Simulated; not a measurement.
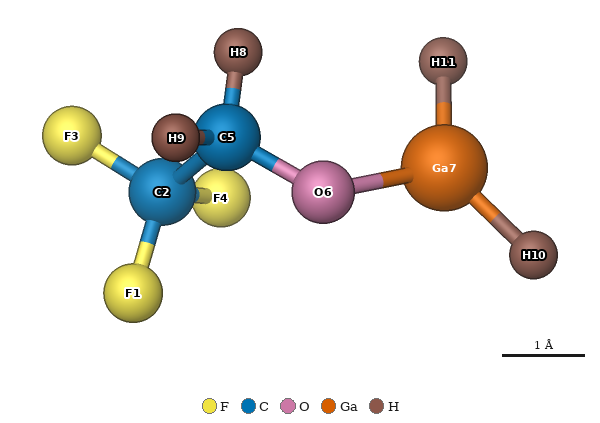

*The structure as given in the input (ball-and-stick view, seen at a tilt; atoms are numbered from 1 in the order of the input). Sticks mark near contacts.*

Bond lengths as drawn: C–C 1.52 Å, C–F 1.33 to 1.35 Å, C–H 1.10 Å, C–O 1.38 Å, Ga–H 1.55 to 1.56 Å and Ga–O 1.80 Å.

## Run report: C$_{2}$H$_{4}$F$_{3}$GaO, single-point calculation

System: C$_{2}$H$_{4}$F$_{3}$GaO, SMILES FC(F)(F)C[O][GaH2].
Method: RHF-MP2, frozen core/def2-TZVPP.

The geometry comes from this level: PBE0-D4/def2-TZVP.

**The input**
```yaml
crystal:
  periodic: [false, false, false]
  atoms:
    - {symbol: F, position_ang: [0.431841, -0.978397, 2.042291]}
    - {symbol: C, position_ang: [-0.275541, -1.063113, 0.915954]}
    - {symbol: F, position_ang: [-1.299533, -1.895327, 1.135853]}
    - {symbol: F, position_ang: [0.520405, -1.638368, -0.006785]}
    - {symbol: C, position_ang: [-0.772662, 0.286369, 0.436713]}
    - {symbol: O, position_ang: [0.285823, 1.128321, 0.143432]}
    - {symbol: Ga, position_ang: [1.120344, 1.104202, -1.452391]}
    - {symbol: H, position_ang: [-1.432292, 0.084656, -0.419433]}
    - {symbol: H, position_ang: [-1.382808, 0.708623, 1.242875]}
    - {symbol: H, position_ang: [2.452579, 1.899890, -1.448349]}
    - {symbol: H, position_ang: [0.351845, 0.363135, -2.590160]}
basis:
  gaussian: {orbitals: def2-TZVPP}
correlation: {method: mp2}
```

Machine: 4 threads of Arm Neoverse V2, 23 GiB of memory available, shared host.

Run as:
```bash
dft run in.yaml --threads 4 --pin off --events-out ev --progress --plain --max-ram 11315MiB
```

**The program's output**
```
Functional definition: HF
  name "HF"
  cite "Fock, Z. Phys. 61, 126 (1930) doi:10.1007/BF01340294"
  parent pbe
  exchange = exact_x
  correlation = 0
1855 factors; integrals over basis functions are off by at most 9.4e-4 eV
mean field evaluation 1: about -64613.5857 eV, gradient 5.3e1 eV
mean field evaluation 2: about -64613.8701 eV, gradient 5.3e1 eV
mean field evaluation 4: about -64619.1747 eV, gradient 4.9e0 eV
mean field evaluation 8: about -64619.2547 eV, gradient 4.4e-1 eV
mean field -64619.25528763 eV, -2374.7138313159 hartree, gradient 3.8e-6 eV, S^2 0.000000; 0 other end points of the search recorded, 0 dependent functions left out
15 core orbitals not correlated: weight in the atoms' cores, before any rotation towards them, 1.000 or more for the frozen orbitals, at most 0.000 for the correlated occupied ones
reference -64619.25528763 eV, -2374.7138313159 hartree; 26, 26 occupied and 249, 249 virtual orbitals, 1855 factors
second order -41.69668410 eV of doubles, -0.00000000 eV of singles
Total energy: -64660.95197173 eV, -2376.2461561937 hartree
```

**Key numbers**

- outcome: converged
- total energy: −64660.9520 eV
- mean-field energy: −64619.2553 eV
- SCF solution under orbital rotations: stable
- wall time: 5.5 s (CPU time 20 s)
- peak memory: 0.93 GiB
